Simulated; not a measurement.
NaNiO2

Space group P-1; the calculation finds a residual pressure of about 3 GPa at this fixed cell; spin-polarised. Net moment 2.0 μB in the 8-atom cell of the calculation; other magnetic orders weren't tried. Effective Hubbard U: 6.2 eV on Ni d. The cell comes from a database of computed structures, not from a measurement.

```
CELL_PARAMETERS angstrom
1.55236 2.61423 0.00000
-4.37487 2.61423 0.00000
-0.21557 -0.35832 10.68905
ATOMIC_POSITIONS crystal
Na 0.00000 0.33779 0.25000
Na 0.50000 0.83779 0.25000
Na 0.49862 0.16359 0.74994
Na 0.99862 0.66359 0.74994
Ni 0.49931 0.50069 0.49997
Ni 0.99931 0.00069 0.49997
Ni 0.49931 0.50069 0.99997
Ni 0.99931 0.00069 0.99997
O 0.02241 0.67905 0.40221
O 0.52241 0.17905 0.40221
O 0.47621 0.82233 0.59773
O 0.97621 0.32233 0.59773
O 0.02225 0.32292 0.90226
O 0.52225 0.82292 0.90226
O 0.47637 0.17846 0.09768
O 0.97637 0.67846 0.09768
```

Level of theory: DFT PBE+U, scalar-relativistic, plane waves, PAW.

Question: Predict the deformation density (crystal less neutral atoms): where will charge gather?

Answer: Ni–O (1.95 Å): Δρ is +0.013 e/Å³ at the midpoint (close to a masked core, so read it with care). Na–O (2.36 Å): Δρ is +0.016 e/Å³ at the midpoint (close to a masked core, so read it with care). Na–Na (2.96 Å): Δρ is −0.03 e/Å³ at the midpoint. Ni–Ni (2.96 Å): Δρ is −0.02 e/Å³ at the midpoint. Over the whole cell, outside the masked cores, the largest gain lies at the edge of the masked core of O, and the largest loss lies at the edge of the masked core of Ni. In all about 0.23 e an atom is rearranged against the free atoms. Bader charges: Na +0.85, Ni +1.31 and O −1.08 e.

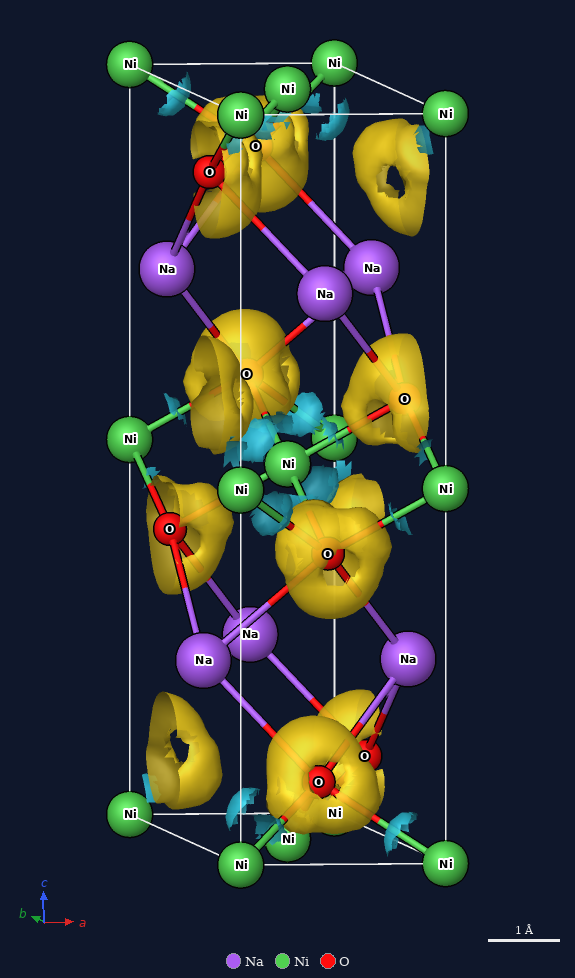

Computed deformation density: yellow surfaces at +0.08 and cyan ones at −0.08 e/Å³, in the conventional cell seen slightly off an axis (the regions close to the nuclei are left out).

Cores are masked to 1.0 Å (Na), 0.8 Å (Ni) and 0.6 Å (O).

In a PAW calculation such maps are meaningful between the atoms, not at the nuclei.

Cost of the run: 2.7 min on 2 threads of Intel(R) Xeon(R) Processor, on a shared host, peak memory 2 GiB.
